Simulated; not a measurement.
LiB: single-point calculation

System: LiB (4 atoms in the cell).
Method: DFT PBE, scalar-relativistic, plane waves, PAW, no spin polarisation.

The structure derives from a Materials Project entry. It belongs to a series of runs on one base structure; here: structure listed in a database for this formula (P6_3/mmc, No. 194).

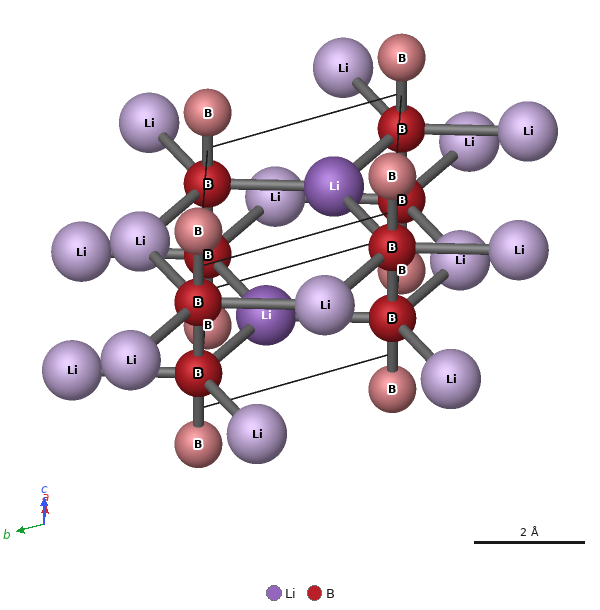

The structure as given in the input (ball-and-stick view of the cell of the calculation, seen at an oblique angle; neighbours outside the cell are drawn fainter).

Results in brief:

```json
{"quantity": "outcome", "value": "converged"}
{"quantity": "space group (tolerance 0.01 Å)", "value": "P6₃/mmc (194)"}
{"quantity": "electrons treated", "value": "12"}
{"quantity": "free energy", "value": "−721.8588 eV"}
{"quantity": "Fermi energy", "value": "4.732 eV"}
{"quantity": "gap on the k-point mesh", "value": "none (metallic)"}
{"quantity": "pressure", "value": "1.10 GPa"}
{"quantity": "largest force (length of the vector)", "value": "under 0.001 eV/Å"}
{"quantity": "hardware", "value": "1 thread of Arm Neoverse N1, 54 GiB of memory available, shared host"}
{"quantity": "wall time", "value": "1.7 s"}
{"quantity": "peak memory", "value": "0.27 GiB"}
```

Input file:
```yaml
crystal:
  lattice:
    - [4.009703826, 0.0, 0.0]
    - [-2.004851913, 3.4725053749, 0.0]
    - [0.0, 0.0, 3.09538022]
  atoms:
    - { symbol: Li, position: [0.33333333, 0.66666667, 0.25] }
    - { symbol: Li, position: [0.66666667, 0.33333333, 0.75] }
    - { symbol: B, position: [0.0, 0.0, 0.25] }
    - { symbol: B, position: [0.0, 0.0, 0.75] }
basis:
  ecutwfc: 420
kpoints:
  mp_grid: { grid: [6, 6, 6] }
hamiltonian:
  xc: pbe
scf:
  occupations: { method: gaussian, width: 0.1 }
  lower_state_search: "off"
output:
  forces: true
  stress: true
  eigenvalues: true
```

Command:
```bash
dft run input.yaml --threads 1 --pin off --max-ram 2560MiB --backend cpu --events-out ev --progress --plain --runs-dir out
```

Output:
```
Engine: dft, aarch64-unknown-linux-gnu
Pseudopotentials: kind: paw
Pseudopotential: Li, paw, valence charge 3, recommended cutoff 420 eV (normal), Li.paw
Pseudopotential: B, paw, valence charge 3, recommended cutoff 420 eV (normal), B.paw
Functional definition: PBE
  parameter kappa = 0.804
  parameter beta = 0.06672455060314922
  exchange = pbe_x(kappa = kappa, mu = beta*pi^2/3)
  correlation = pbe_c(beta = beta)
Crystal: 4 atoms, lattice volume = 43.099 Å³
Basis set: ecut = 420 eV, 875 PW (Γ), exchange–correlation on 54×54×48 points (8 copies of the dense FFT grid, shifted against one another)
Bands: 10, of which v1, the nominal top of the filled ones, is band 6 counted from 1 (5 counted from 0)
Symmetry: 24 space group operations
Space group: P63/mmc (ITA 194), of the structure as read, at distance tolerance 3.5e-5 Å
k-points: 28 of 216
Non-local potential: Li, projectors of the file, l = 0: 3, l = 1: 2, l = 2: 1
Non-local potential: B, projectors of the file, l = 0: 2, l = 1: 2, l = 2: 1
PAW form: soft (Blöchl's): semilocal exchange-correlation on the pseudo side does not see the compensation charge
PAW one-centre angular grid: Li, 110 points (default); XC on 64 Gauss nodes
PAW one-centre angular grid: B, 110 points (default); XC on 64 Gauss nodes
Initial density: superposition of atomic densities (neutral atoms: chi_scale 0, normalization atom), corrected by the library's trained network
Initial wavefunctions: pseudopotential atomic-orbital guess
Functional: x = pbe(κ = 0.804, μ = 0.2195149727645171), c = pbe(β = 0.06672455060314922)
SCF iter   1: F=—  HF=-721.858440 eV  |F-HF|=—  |Δ(HF+E_count)|=         —  Δρ=1.88e-3  dr2=2.19e-3  ethr=1.77e-3  ⟨swp⟩=4.8  Hψ=1633  notcnv=0
preconditioner: auto → none  [insulator: Δε(μ)=0.243 eV  Ē_g=9.393 eV  σ=0.100 eV  W_gap=0.61  n_scr=8 (ndim 8)  ℏωp=16.0 eV  f_vac=0.000  D(μ)=1.37/eV (n_scr^D=8)  ε∞_Penn≈3.9]
SCF iter   2: F=—  HF=-721.858693 eV  |F-HF|=—  |Δ(HF+E_count)|=   2.54e-4  Δρ=8.86e-4  dr2=3.31e-4  ethr=1.83e-5  ⟨swp⟩=1.7  Hψ=565  notcnv=0
SCF iter   3: F=—  HF=-721.858829 eV  |F-HF|=—  |Δ(HF+E_count)|=   1.36e-4  Δρ=1.46e-4  dr2=8.38e-6  ethr=2.76e-6  ⟨swp⟩=2.1  Hψ=377  notcnv=0
SCF iter   4: F=—  HF=-721.858789 eV  |F-HF|=—  |Δ(HF+E_count)|=   4.07e-5  Δρ=1.14e-5  dr2=2.31e-8  ethr=6.98e-8  ⟨swp⟩=2.1  Hψ=359  notcnv=0
iter 5 did not close the SCF: its close was put off for the readings that it lacked (scf_convergence_deferred on its scf_iter line)
SCF iter   5: F=-721.858789 eV  HF=-721.858789 eV  |F-HF|=1.02e-12  |Δ(HF+E_count)|=   2.78e-8  Δρ=7.93e-7  dr2=2.18e-10  ethr=1.93e-10  ⟨swp⟩=2.1  Hψ=392  notcnv=0
SCF iter   6: F=-721.858789 eV  HF=-721.858789 eV  |F-HF|=1.14e-12  |Δ(HF+E_count)|=  9.40e-11  Δρ=8.90e-8  dr2=2.06e-12  ethr=1.82e-12  ⟨swp⟩=1.9  Hψ=1151  notcnv=0
SCF 1 converged in 6 iterations: F = -721.858789 eV  dr2 = 2.06e-12
  greatest PAW one-centre occupation: 1.000 electrons in one spin orbital (limit 2), on the Li atom at site 1 (counted from 0), in its partial waves of l = 0
SCF converged after 6 iterations
Free energy (F): -721.858789 eV
Harris-Foulkes:  -721.858789 eV  (|F-HF|=1.14e-12)
Internal energy: -721.851935 eV  (E = F + TS)
E sigma→0 (E₀):  -721.855362 eV
Entropy (-TS):   -0.006854 eV (-1.713 meV/atom)
Fermi energy:    4.732317 eV
--- Per-component energies (eV) ---
  E_band       = -169.364038
  E_kinetic    = 139.647878
  E_local      = -306.500825  (includes V_loc(G=0)·N_el)
  E_nonlocal   = -41.553161
  E_hartree    = 86.571152
  E_xc         = -85.128024
  E_vxc        = -103.044197  (∫ρ·V_xc dr)
  E_paw        = -199.542555  (= ΣΔE_a)
  E_vpaw       = -31.056047  (= ΣTr[D̂ρ^β])
  E_aug_tail   = 0.000017  (compensation charges beyond the density's cutoff)
  E_ewald      = -315.346416
  E_smearing   = -0.006854  (= −TS)
  E_closure    = -0.000000  (closes the sum)
  Σ components = -721.858789   (vs F -721.858789, Δ=0.00e0)
--- Forces (eV/Å), atoms counted from 1 ---
  atom   1  Li     0.00000000     0.00000000     0.00000000
  atom   2  Li     0.00000000    -0.00000000    -0.00000000
  atom   3  B      0.00000000     0.00000000     0.00000000
  atom   4  B     -0.00000000    -0.00000000    -0.00000000
  max |Σ_I F_I| component: 9.25e-18 eV/Å
--- Stress (GPa, compression-positive) ---
       -0.086071       0.000000       0.000000
        0.000000      -0.086071       0.000000
        0.000000       0.000000       3.487081
  P = ⅓ Tr σ = 1.1050 GPa (11.050 kbar)
--- Band table (eV; the first three rows and the last of 28) ---
  k-point 0: bands = ["-41.6050", "-41.5522", "-5.8890", "0.8408", "2.1596", "2.1596", "7.5185", "8.3107", "8.3107", "10.2771"]
  k-point 1: bands = ["-41.6001", "-41.5543", "-5.6010", "0.0369", "2.5756", "2.5756", "7.5773", "8.7011", "8.7011", "10.0091"]
  k-point 2: bands = ["-41.5876", "-41.5612", "-4.7503", "-1.6652", "3.8161", "3.8161", "7.8025", "8.5035", "8.5035", "9.1202"]
  k-point 27: bands = ["-41.5725", "-41.5725", "-2.8327", "-2.8327", "2.8205", "2.8205", "4.5097", "4.5097", "11.7482", "11.7482"]
```

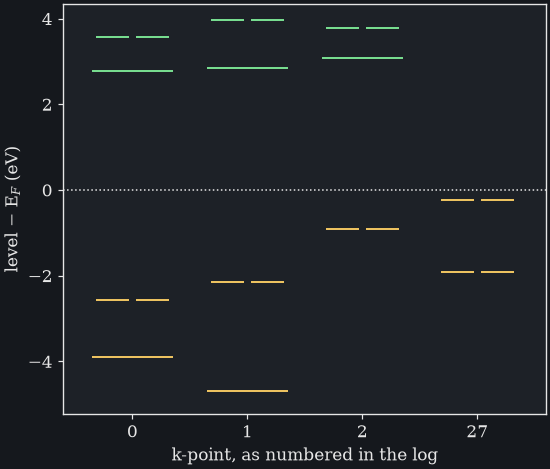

Kohn–Sham levels near the Fermi level (dotted) at the few k-points that the log prints; levels within 0.02 eV of each other stand side by side. The system is metallic on the full mesh.
